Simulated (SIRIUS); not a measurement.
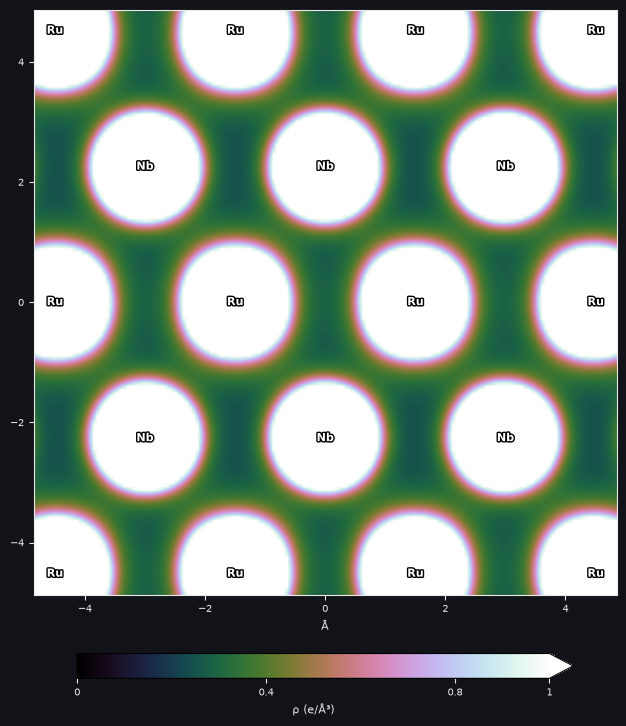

Figure. NbRu. Electron density on the (011) plane of the conventional cell.

Space group P4/mmm.

Theory: SIRIUS Kohn-Sham DFT of a periodic cell, PBEsol, all-electron FP-LAPW in SIRIUS 7.12.0.

### Describe what can be read from this map.

Atoms in the plane: Ru and Nb. Nb–Ru (2.71 Å): ρ is about 0.37 e/Å³ halfway. Ru–Ru (3.00 Å): the density is about 0.29 e/Å³ at the midpoint. Nb–Nb (3.00 Å): the density is about 0.25 e/Å³ at the midpoint. Between the atoms the lowest density in this plane is 0.25 e/Å³.

Run time: the PBEsol single point behind this (2 atoms in its input) needed 77 s on one thread of Arm Neoverse V1. The host was shared with other jobs, which can slow a run.
